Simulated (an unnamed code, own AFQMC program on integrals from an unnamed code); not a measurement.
**C₂H (doublet): AFQMC on the coupled-cluster ladder at distance C1–C2 = 1.440 Å, 6-31G**

Aim: compute C₂H (doublet) with auxiliary-field quantum Monte Carlo on the same integrals as coupled cluster, and set the energies side by side.

Program: unnamed code, Gaussian basis, and an in-house AFQMC program on its integrals; all values are calculated. Level of theory: 6-31G, frozen cores. These are calculated values, not measurements.

To be run: Full CI; PBE (unrestricted); r2SCAN (unrestricted); PBE0 (unrestricted); B3LYP (unrestricted); wB97M-V (unrestricted); B2PLYP (unrestricted); CCSD(T) on UHF; Full CI in the symmetry of the determinant; Full CI; Full CI (quartet); CCSDT(Q) on UHF; CCSDTQ on UHF; Phaseless AFQMC, CISD trial on UHF; Phaseless AFQMC, CISD trial on UHF.

10 further runs of the same task are left out: 1 for a known fault of the program, 9 that didn't finish.

## Step 1: The geometry

The geometry derives from a PBE0/def2-TZVP stationary point (not a proven minimum). One bond is set to the value named and the two fragments are kept rigid.

3 atoms, charge 0, spin multiplicity 2.

Atoms are counted from 1 here; the program's logs count them from 0.

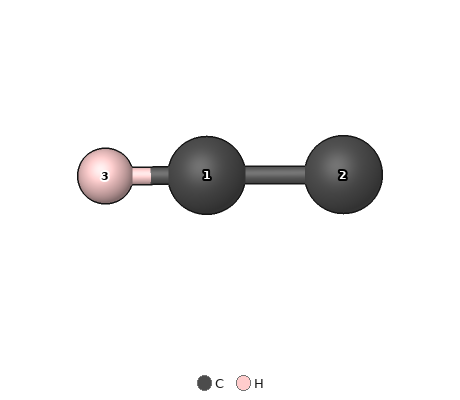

The geometry (carbon dark grey, hydrogen pink); atoms are numbered from 1 in the order of the file.

## Step 2: Full CI

The input, in.yaml:

```yaml
crystal:
  periodic: [false, false, false]
  atoms:
    - {symbol: C, position_ang: [0.000000, 0.000000, 0.124661]}
    - {symbol: C, position_ang: [0.000000, 0.000000, -1.315339]}
    - {symbol: H, position_ang: [0.000000, 0.000000, 1.190678]}
basis:
  gaussian: {orbitals: 6-31G}
magnetization: {spin_polarized: false, initial_magnetization: 1}
correlation: {method: fci, electrons: outside_noble_gas}
```

On the command line:

```console
$ dft run in.yaml --threads 1 --pin off --events-out ev --progress --plain --max-ram 16896MiB --backend cuda --devices 0, --max-vram 18GiB
```

The log of the run:

```text
Functional definition: HF
  name "HF"
  cite "Fock, Z. Phys. 61, 126 (1930) doi:10.1007/BF01340294"
  parent pbe
  exchange = exact_x
  correlation = 0
445 factors; integrals over basis functions are off by at most 4.6e-8 eV
mean field evaluation 1: about -2069.4893 eV, gradient 1.0e1 eV
mean field evaluation 2: about -2069.4944 eV, gradient 1.0e1 eV
mean field evaluation 4: about -2070.0176 eV, gradient 2.8e0 eV
mean field evaluation 8: about -2070.0648 eV, gradient 9.3e-2 eV
mean field evaluation 16: about -2068.5496 eV, gradient 2.6e0 eV
mean field evaluation 32: about -2069.2319 eV, gradient 1.2e1 eV
mean field -2070.06519364 eV, -76.0734927257 hartree, gradient 1.1e-6 eV, S^2 0.750000; 5 other end points of the search recorded, 0 dependent functions left out
mean field evaluation 64: about -2070.3724 eV, gradient 4.6e-1 eV
mean field evaluation 96: about -2070.3865 eV, gradient 6.6e-2 eV
determinant -2070.06519364 eV, -76.0734927257 hartree, with singles and doubles -2074.90051578 eV, -76.2511875368 hartree
determinant -2068.58820641 eV, -76.0192144460 hartree, with singles and doubles -2074.76809699 eV, -76.2463212362 hartree
determinant -2070.06519364 eV, -76.0734927257 hartree, with singles and doubles -2074.90175173 eV, -76.2512329571 hartree
determinant -2068.58820641 eV, -76.0192144460 hartree, with singles and doubles -2074.77326699 eV, -76.2465112301 hartree
2 core orbitals not correlated: weight in the atoms' cores, before any rotation towards them, 1.000 or more for the frozen orbitals, at most 0.000 for the correlated occupied ones
reference -2070.06519364 eV, -76.0734927257 hartree; 5, 4 occupied and 13, 14 virtual orbitals, 445 factors
state -2075.16629957 eV, -76.2609549110 hartree
Total energy: -2075.16629957 eV, -76.2609549110 hartree
```

Wall time 25 s (1 × NVIDIA H100 80GB HBM3 with 1 thread of AMD EPYC 7R13 (Zen 3), shared host); peak host memory 1.5 GiB.

From the report: 6,554,240 determinants, symmetry B1.

## Step 3: PBE (unrestricted)

Changes to in.yaml since step 2:

```diff
@@ -8,3 +8,4 @@
   gaussian: {orbitals: 6-31G}
-magnetization: {spin_polarized: false, initial_magnetization: 1}
-correlation: {method: fci, electrons: outside_noble_gas}
+magnetization: {spin_polarized: true, initial_magnetization: 1}
+hamiltonian: {xc: {name: PBE}}
+output: {orbitals: {seedname: orbitals}}
```

On the command line:

```console
$ dft run in.yaml --threads 1 --pin off --events-out ev --progress --plain --max-ram 5632MiB --backend cpu
```

The log of the run:

```text
Functional definition: PBE
  name "PBE"
  cite "Perdew, Burke & Ernzerhof, Phys. Rev. Lett. 77, 3865 (1996) doi:10.1103/PhysRevLett.77.3865"
  parent pbe
  parameter kappa = 0.804
  parameter beta = 0.06672455060314922
  exchange = pbe_x(kappa = kappa, mu = beta*pi^2/3)
  correlation = pbe_c(beta = beta)
286 factors; integrals over basis functions are off by at most 2.7e-4 eV
mean field evaluation 1: about -2079.5024 eV, gradient 1.2e1 eV
mean field evaluation 2: about -2079.8490 eV, gradient 9.6e0 eV
mean field evaluation 4: about -2080.4075 eV, gradient 2.1e0 eV
mean field evaluation 8: about -2080.4299 eV, gradient 3.3e-2 eV
mean field evaluation 16: about -2080.4299 eV, gradient 1.5e-4 eV
mean field evaluation 32: about -2080.4299 eV, gradient 3.8e-6 eV
mean field -2080.42994986 eV, -76.4543904914 hartree, gradient 2.7e-6 eV, S^2 0.752453; 6 other end points of the search recorded, 0 dependent functions left out
reference -2080.42996540 eV, -76.4543910625 hartree; 7, 6 occupied and 13, 14 virtual orbitals, 286 factors
Total energy: -2080.42996540 eV, -76.4543910625 hartree
```

Wall time 0.63 s (1 thread of AMD EPYC 7R13 (Zen 3), shared host); peak memory 1.5 GiB.

From the report: ⟨S²⟩ of the determinant 0.752 (pure doublet: 0.75).

## Step 4: r2SCAN (unrestricted)

Changes to in.yaml since step 3:

```diff
@@ -9,3 +9,2 @@
 magnetization: {spin_polarized: true, initial_magnetization: 1}
-hamiltonian: {xc: {name: PBE}}
-output: {orbitals: {seedname: orbitals}}
+hamiltonian: {xc: {name: r2SCAN}}
```

The command is unchanged.

The log of the run:

```text
Functional definition: r2SCAN
  name "r2SCAN"
  cite "Furness, Kaplan, Ning, Perdew & Sun, J. Phys. Chem. Lett. 11, 8208 (2020) doi:10.1021/acs.jpclett.0c02405"
  cite "Furness, Kaplan, Ning, Perdew & Sun, J. Phys. Chem. Lett. 11, 9248 (2020) doi:10.1021/acs.jpclett.0c03077"
  parent r2scan
  parameter k0 = 0.174
  parameter k1 = 0.065
  parameter a1 = 4.9479
  exchange = r2scan_x(k0 = k0, k1 = k1, a1 = a1)
  correlation = r2scan_c
286 factors; integrals over basis functions are off by at most 2.7e-4 eV
mean field evaluation 1: about -2081.2281 eV, gradient 9.8e0 eV
mean field evaluation 2: about -2081.5628 eV, gradient 6.7e0 eV
mean field evaluation 4: about -2081.8485 eV, gradient 9.3e-1 eV
mean field evaluation 8: about -2081.8546 eV, gradient 1.9e-2 eV
mean field evaluation 16: about -2081.8546 eV, gradient 5.1e-5 eV
mean field evaluation 32: about -2081.8286 eV, gradient 1.6e0 eV
mean field -2081.85463564 eV, -76.5067467279 hartree, gradient 9.7e-6 eV, S^2 0.755775; 4 other end points of the search recorded, 0 dependent functions left out
reference -2081.85463985 eV, -76.5067468827 hartree; 7, 6 occupied and 13, 14 virtual orbitals, 286 factors
Total energy: -2081.85463985 eV, -76.5067468827 hartree
```

Run time: 1.4 s. Hardware: 1 thread of AMD EPYC 7R13 (Zen 3), shared host; peak memory 1.5 GiB.

From the report: ⟨S²⟩ of the determinant 0.756 (pure doublet: 0.75).

## Step 5: PBE0 (unrestricted)

Changes to in.yaml since step 4:

```diff
@@ -9,2 +9,3 @@
 magnetization: {spin_polarized: true, initial_magnetization: 1}
-hamiltonian: {xc: {name: r2SCAN}}
+hamiltonian: {xc: {name: PBE0}}
+output: {orbitals: {seedname: orbitals}}
```

Launched as before.

The log of the run:

```text
Functional definition: PBE0
  name "PBE0"
  cite "Adamo & Barone, J. Chem. Phys. 110, 6158 (1999) doi:10.1063/1.478522"
  cite "Perdew, Burke & Ernzerhof, Phys. Rev. Lett. 77, 3865 (1996) doi:10.1103/PhysRevLett.77.3865"
  parent pbe
  parameter a = 0.25
  parameter kappa = 0.804
  parameter beta = 0.06672455060314922
  exchange = (1 - a)*pbe_x(kappa = kappa, mu = beta*pi^2/3) + a*exact_x
  correlation = pbe_c(beta = beta)
286 factors; integrals over basis functions are off by at most 2.7e-4 eV
mean field evaluation 1: about -2079.9412 eV, gradient 8.4e0 eV
mean field evaluation 2: about -2080.2300 eV, gradient 5.0e0 eV
mean field evaluation 4: about -2080.3897 eV, gradient 6.7e-1 eV
mean field evaluation 8: about -2080.3943 eV, gradient 2.7e-2 eV
mean field evaluation 16: about -2079.6653 eV, gradient 5.5e0 eV
mean field -2080.39437210 eV, -76.4530830327 hartree, gradient 1.7e-5 eV, S^2 0.754713; 1 other end points of the search recorded, 0 dependent functions left out
reference -2080.39438417 eV, -76.4530834762 hartree; 7, 6 occupied and 13, 14 virtual orbitals, 286 factors
Total energy: -2080.39438417 eV, -76.4530834762 hartree
```

Run time: 0.33 s. Hardware: 1 thread of AMD EPYC 7R13 (Zen 3), shared host; peak memory 1.5 GiB.

From the report: ⟨S²⟩ of the determinant 0.755 (pure doublet: 0.75).

## Step 6: B3LYP (unrestricted)

Changes to in.yaml since step 5:

```diff
@@ -9,3 +9,2 @@
 magnetization: {spin_polarized: true, initial_magnetization: 1}
-hamiltonian: {xc: {name: PBE0}}
-output: {orbitals: {seedname: orbitals}}
+hamiltonian: {xc: {name: B3LYP}}
```

Same command.

The log of the run:

```text
Functional definition: B3LYP
  name "B3LYP"
  cite "Stephens, Devlin, Chabalowski & Frisch, J. Phys. Chem. 98, 11623 (1994) doi:10.1021/j100096a001"
  cite "Becke, Phys. Rev. A 38, 3098 (1988) doi:10.1103/PhysRevA.38.3098"
  cite "Lee, Yang & Parr, Phys. Rev. B 37, 785 (1988) doi:10.1103/PhysRevB.37.785"
  cite "Vosko, Wilk & Nusair, Can. J. Phys. 58, 1200 (1980) doi:10.1139/p80-159"
  parameter a0 = 0.2
  parameter ax = 0.72
  parameter ac = 0.81
  exchange = (1 - a0 - ax)*slater_x + ax*b88_x + a0*exact_x
  correlation = (1 - ac)*vwn_rpa_c + ac*lyp_c
286 factors; integrals over basis functions are off by at most 2.7e-4 eV
mean field evaluation 1: about -2082.6243 eV, gradient 9.8e0 eV
mean field evaluation 2: about -2082.9736 eV, gradient 6.4e0 eV
mean field evaluation 4: about -2083.2323 eV, gradient 7.8e-1 eV
mean field evaluation 8: about -2083.2369 eV, gradient 1.9e-2 eV
mean field evaluation 16: about -2082.5002 eV, gradient 5.7e0 eV
mean field -2083.23689946 eV, -76.5575439865 hartree, gradient 1.1e-5 eV, S^2 0.753236; 1 other end points of the search recorded, 0 dependent functions left out
reference -2083.23703685 eV, -76.5575490354 hartree; 7, 6 occupied and 13, 14 virtual orbitals, 286 factors
Total energy: -2083.23703685 eV, -76.5575490354 hartree
```

Wall time 0.33 s (1 thread of AMD EPYC 7R13 (Zen 3), shared host); peak memory 1.5 GiB.

From the report: ⟨S²⟩ of the determinant 0.753 (pure doublet: 0.75).

## Step 7: wB97M-V (unrestricted)

Changes to in.yaml since step 6:

```diff
@@ -9,2 +9,3 @@
 magnetization: {spin_polarized: true, initial_magnetization: 1}
-hamiltonian: {xc: {name: B3LYP}}
+hamiltonian: {xc: {name: wB97M-V}}
+output: {orbitals: {seedname: orbitals}}
```

Same command.

The log of the run:

```text
Functional definition: wB97M-V
  name "wB97M-V"
  cite "Mardirossian & Head-Gordon, J. Chem. Phys. 144, 214110 (2016) doi:10.1063/1.4952647"
  cite "Becke, J. Chem. Phys. 107, 8554 (1997) doi:10.1063/1.475007"
  cite "Vydrov & Van Voorhis, J. Chem. Phys. 133, 244103 (2010) doi:10.1063/1.3521275"
  # Of w^i u^j: cxij and so on, Table III.
  parameter omega = 0.3/bohr
  parameter cx = 0.15
  parameter cx01 = 1.007
  parameter cx10 = 0.259
  parameter css00 = 0.443
  parameter css04 = -1.437
  parameter css10 = -4.535
  parameter css20 = -3.390
  parameter css43 = 4.278
  parameter cos00 = 1.000
  parameter cos10 = 1.358
  parameter cos20 = 2.924
  parameter cos21 = -8.812
  parameter cos60 = -1.390
  parameter cos61 = 9.142
  parameter b = 6.0
  parameter c = 0.01
  gx(w, u) = 1 - cx + cx01*u + cx10*w
  gss(w, u) = css00 + css04*u^4 + css10*w + css20*w^2 + css43*w^4*u^3
  gos(w, u) = cos00 + cos10*w + (cos20 + cos21*u)*w^2 + (cos60 + cos61*u)*w^6
  exchange = spin_sum(e_x_unif_sr(omega)*gx(b97_w, b97_u_x)) + cx*exact_x_sr(omega) + exact_x_lr(omega)
  correlation = spin_sum(e_c_pw_mod_same_spin*gss(b97_w, b97_u_same))
      + integral(e_c_pw_mod_opposite_spin*gos(b97_w_opposite, b97_u_opposite)) + vv10(b, c)
286 factors; integrals over basis functions are off by at most 2.7e-4 eV
91 factors; integrals over basis functions are off by at most 4.8e-6 eV
mean field evaluation 1: about -2081.9808 eV, gradient 6.4e0 eV
mean field evaluation 2: about -2082.2039 eV, gradient 3.5e0 eV
mean field evaluation 4: about -2082.2772 eV, gradient 5.1e-1 eV
mean field evaluation 8: about -2082.2824 eV, gradient 4.2e-2 eV
mean field evaluation 16: about -2082.2825 eV, gradient 7.9e-5 eV
mean field -2082.28252633 eV, -76.5224714210 hartree, gradient 5.3e-5 eV, S^2 0.752933; 1 other end points of the search recorded, 0 dependent functions left out
reference -2082.28254441 eV, -76.5224720853 hartree; 7, 6 occupied and 13, 14 virtual orbitals, 286 factors
Total energy: -2082.28254441 eV, -76.5224720853 hartree
```

It took 1.1 s on 1 thread of AMD EPYC 7R13 (Zen 3), shared host; peak memory 1.5 GiB.

From the report: ⟨S²⟩ of the determinant 0.753 (pure doublet: 0.75).

## Step 8: B2PLYP (unrestricted)

Changes to in.yaml since step 7:

```diff
@@ -9,3 +9,3 @@
 magnetization: {spin_polarized: true, initial_magnetization: 1}
-hamiltonian: {xc: {name: wB97M-V}}
-output: {orbitals: {seedname: orbitals}}
+hamiltonian: {xc: {name: B2PLYP}}
+correlation: {electrons: outside_noble_gas}
```

Launched as before.

The log of the run:

```text
Functional definition: B2PLYP
  name "B2PLYP"
  cite "Grimme, J. Chem. Phys. 124, 034108 (2006) doi:10.1063/1.2148954"
  cite "Becke, Phys. Rev. A 38, 3098 (1988) doi:10.1103/PhysRevA.38.3098"
  cite "Lee, Yang & Parr, Phys. Rev. B 37, 785 (1988) doi:10.1103/PhysRevB.37.785"
  parameter a = 0.53
  parameter c = 0.27
  exchange = (1 - a)*b88_x + a*exact_x
  correlation = (1 - c)*lyp_c + c*(mp2_os + mp2_ss)
286 factors; integrals over basis functions are off by at most 2.7e-4 eV
mean field evaluation 1: about -2078.3984 eV, gradient 6.7e0 eV
mean field evaluation 2: about -2078.4017 eV, gradient 6.7e0 eV
mean field evaluation 4: about -2078.7040 eV, gradient 2.3e0 eV
mean field evaluation 8: about -2078.7462 eV, gradient 1.2e-1 eV
mean field evaluation 16: about -2078.7498 eV, gradient 1.5e-4 eV
mean field evaluation 32: about -2078.7496 eV, gradient 9.5e-2 eV
mean field -2078.74977240 eV, -76.3926451085 hartree, gradient 5.0e-6 eV, S^2 0.776897; 4 other end points of the search recorded, 0 dependent functions left out
2 core orbitals not correlated: weight in the atoms' cores, before any rotation towards them, 1.000 or more for the frozen orbitals, at most 0.000 for the correlated occupied ones
reference -2078.74986296 eV, -76.3926484367 hartree; 5, 4 occupied and 13, 14 virtual orbitals, 286 factors
second order -5.71373061 eV of doubles, -0.00000000 eV of singles
Total energy: -2080.29257023 eV, -76.4493418829 hartree
```

Run time: 0.48 s. Hardware: 1 thread of AMD EPYC 7R13 (Zen 3), shared host; peak memory 1.5 GiB.

From the report: ⟨S²⟩ of the determinant 0.777 (pure doublet: 0.75).

## Step 9: CCSD(T) on UHF

Changes to in.yaml since step 8:

```diff
@@ -9,3 +9,2 @@
 magnetization: {spin_polarized: true, initial_magnetization: 1}
-hamiltonian: {xc: {name: B2PLYP}}
-correlation: {electrons: outside_noble_gas}
+correlation: {method: ccsd_t, electrons: outside_noble_gas, hamiltonian_folder: ham}
```

On the command line:

```console
$ dft run in.yaml --threads 1 --pin off --events-out ev --progress --plain --max-ram 16896MiB --backend cuda --devices 0, --max-vram 18GiB
```

The log of the run:

```text
Functional definition: HF
  name "HF"
  cite "Fock, Z. Phys. 61, 126 (1930) doi:10.1007/BF01340294"
  parent pbe
  exchange = exact_x
  correlation = 0
286 factors; integrals over basis functions are off by at most 2.7e-4 eV
mean field evaluation 1: about -2069.4936 eV, gradient 7.5e0 eV
mean field evaluation 2: about -2069.4987 eV, gradient 7.5e0 eV
mean field evaluation 4: about -2070.0475 eV, gradient 1.9e0 eV
mean field evaluation 8: about -2070.0984 eV, gradient 4.4e-1 eV
mean field evaluation 16: about -2070.3876 eV, gradient 8.0e-5 eV
mean field evaluation 32: about -2069.9650 eV, gradient 3.5e0 eV
mean field evaluation 64: about -2070.3883 eV, gradient 1.1e-3 eV
mean field evaluation 96: about -2070.3876 eV, gradient 1.9e-6 eV
mean field evaluation 128: about -2070.3724 eV, gradient 3.6e-1 eV
mean field evaluation 160: about -2070.0332 eV, gradient 2.5e0 eV
mean field evaluation 192: about -2070.3876 eV, gradient 2.7e-3 eV
mean field evaluation 224: about -2059.6563 eV, gradient 1.7e1 eV
mean field evaluation 256: about -2066.9914 eV, gradient 2.3e0 eV
mean field evaluation 288: about -2070.0695 eV, gradient 9.2e-4 eV
mean field evaluation 320: about -2067.0678 eV, gradient 5.0e-2 eV
mean field evaluation 352: about -2070.3779 eV, gradient 3.5e-1 eV
mean field evaluation 384: about -2059.7779 eV, gradient 1.4e1 eV
mean field evaluation 416: about -2067.0679 eV, gradient 1.0e-2 eV
mean field evaluation 448: about -2068.4757 eV, gradient 6.4e-1 eV
mean field evaluation 480: about -2070.0695 eV, gradient 6.4e-4 eV
mean field evaluation 512: about -2070.3875 eV, gradient 4.6e-2 eV
mean field evaluation 544: about -2069.3281 eV, gradient 4.3e0 eV
mean field evaluation 576: about -2065.2603 eV, gradient 1.2e-4 eV
mean field evaluation 608: about -2067.7200 eV, gradient 6.7e0 eV
mean field -2070.38786149 eV, -76.0853505504 hartree, gradient 4.2e-6 eV, S^2 1.197705; 16 other end points of the search recorded, 0 dependent functions left out
determinant -2070.38786149 eV, -76.0853505504 hartree, with singles and doubles -2074.92000383 eV, -76.2519037094 hartree
determinant -2070.06978378 eV, -76.0736614101 hartree, with singles and doubles -2074.89278309 eV, -76.2509033656 hartree
determinant -2068.76355330 eV, -76.0256583256 hartree, with singles and doubles -2074.62529555 eV, -76.2410733801 hartree
determinant -2068.51726679 eV, -76.0166074630 hartree, with singles and doubles -2074.75966306 eV, -76.2460112949 hartree
determinant -2068.51671083 eV, -76.0165870320 hartree, with singles and doubles -2074.76426084 eV, -76.2461802602 hartree
determinant -2067.06787549 eV, -75.9633433152 hartree, with singles and doubles -2070.40860465 eV, -76.0861128477 hartree
determinant -2070.38786149 eV, -76.0853505504 hartree, with singles and doubles -2074.93168826 eV, -76.2523331045 hartree
determinant -2070.06978378 eV, -76.0736614101 hartree, with singles and doubles -2074.89479708 eV, -76.2509773783 hartree
determinant -2068.76355330 eV, -76.0256583256 hartree, with singles and doubles -2074.66952506 eV, -76.2426987844 hartree
determinant -2068.51726679 eV, -76.0166074630 hartree, with singles and doubles -2074.75538814 eV, -76.2458541944 hartree
determinant -2068.51671083 eV, -76.0165870320 hartree, with singles and doubles -2074.75455448 eV, -76.2458235582 hartree
mean field evaluation 640: about -2070.0698 eV, gradient 2.1e-4 eV
2 core orbitals not correlated: weight in the atoms' cores, before any rotation towards them, 1.000 or more for the frozen orbitals, at most 0.000 for the correlated occupied ones
reference -2070.06978382 eV, -76.0736614118 hartree; 5, 4 occupied and 13, 14 virtual orbitals, 286 factors
second order -4.01295101 eV of doubles, -0.00000000 eV of singles
cycle   1  -4.82527785 eV  change   -2.6e-4 eV  update   1.3e-4
cycle   2  -4.82517422 eV  change    1.0e-4 eV  update   6.4e-5
cycle   3  -4.82504787 eV  change    1.3e-4 eV  update   3.1e-5
cycle   4  -4.82501628 eV  change    3.2e-5 eV  update   1.2e-5
cycle   5  -4.82500339 eV  change    1.3e-5 eV  update   5.0e-6
cycle   6  -4.82500065 eV  change    2.7e-6 eV  update   2.1e-6
perturbative correction -0.20394592 eV, -0.0074948742 hartree
Total energy: -2075.09873039 eV, -76.2584717894 hartree
```

It took 19 s on 1 × NVIDIA H100 80GB HBM3 with 1 thread of AMD EPYC 7R13 (Zen 3), shared host; peak host memory 1.5 GiB.

From the report: ⟨S²⟩ of the determinant 0.876 (pure doublet: 0.75); correlation -5.0289 eV; T1 0.059; largest double amplitude 0.17.

This run also writes the integrals to the folder ham.

## Step 10: Full CI in the symmetry of the determinant

The input, in.yaml:

```yaml
crystal:
  periodic: [false, false, false]
  atoms:
    - {symbol: C, position_ang: [0.000000, 0.000000, 0.124661]}
    - {symbol: C, position_ang: [0.000000, 0.000000, -1.315339]}
    - {symbol: H, position_ang: [0.000000, 0.000000, 1.190678]}
basis:
  gaussian: {orbitals: 6-31G, occupation: {up: {"A1": 5, "B1": 1, "B2": 1}, down: {"A1": 5, "B1": 1}}}
magnetization: {spin_polarized: false, initial_magnetization: 1}
correlation: {method: fci, electrons: outside_noble_gas}
```

Same command.

The log of the run:

```text
Functional definition: HF
  name "HF"
  cite "Fock, Z. Phys. 61, 126 (1930) doi:10.1007/BF01340294"
  parent pbe
  exchange = exact_x
  correlation = 0
445 factors; integrals over basis functions are off by at most 4.6e-8 eV
mean field evaluation 1: about -2069.4893 eV, gradient 1.0e1 eV
mean field evaluation 2: about -2070.0534 eV, gradient 4.4e-1 eV
mean field evaluation 4: about -2070.0652 eV, gradient 4.3e-2 eV
mean field evaluation 8: about -2070.0652 eV, gradient 1.5e-6 eV
mean field -2070.06519364 eV, -76.0734927257 hartree, gradient 1.5e-6 eV, S^2 0.750000; 0 other end points of the search recorded, 0 dependent functions left out
mean field evaluation 16: about -2070.0985 eV, gradient 4.4e-1 eV
mean field evaluation 32: about -2070.3879 eV, gradient 3.9e-2 eV
mean field evaluation 64: about -2070.3887 eV, gradient 1.6e-2 eV
2 core orbitals not correlated: weight in the atoms' cores, before any rotation towards them, 1.000 or more for the frozen orbitals, at most 0.000 for the correlated occupied ones
reference -2070.06519364 eV, -76.0734927257 hartree; 5, 4 occupied and 13, 14 virtual orbitals, 445 factors
state -2075.16629957 eV, -76.2609549110 hartree
Total energy: -2075.16629957 eV, -76.2609549110 hartree
```

Run time: 4.6 s. Hardware: 1 × NVIDIA H100 80GB HBM3 with 1 thread of AMD EPYC 7R13 (Zen 3), shared host; peak host memory 1.5 GiB.

From the report: 6,554,240 determinants, symmetry B2.

## Step 11: Full CI

The input, in.yaml:

```yaml
hamiltonian:
  integrals:
    folder: ../ham
correlation: {method: fci}
```

The command is unchanged.

The log of the run:

```text
Functional definition: HF
  name "HF"
  cite "Fock, Z. Phys. 61, 126 (1930) doi:10.1007/BF01340294"
  parent pbe
  exchange = exact_x
  correlation = 0
reference -2070.06978382 eV, -76.0736614118 hartree; 5, 4 occupied and 13, 14 virtual orbitals, 286 factors
state -2075.16624109 eV, -76.2609527620 hartree
Total energy: -2075.16624109 eV, -76.2609527620 hartree
```

Wall time 13 s (1 × NVIDIA H100 80GB HBM3 with 1 thread of AMD EPYC 7R13 (Zen 3), shared host); peak host memory 1.5 GiB.

From the report: 6,554,240 determinants.

[end of part 1 of 2]
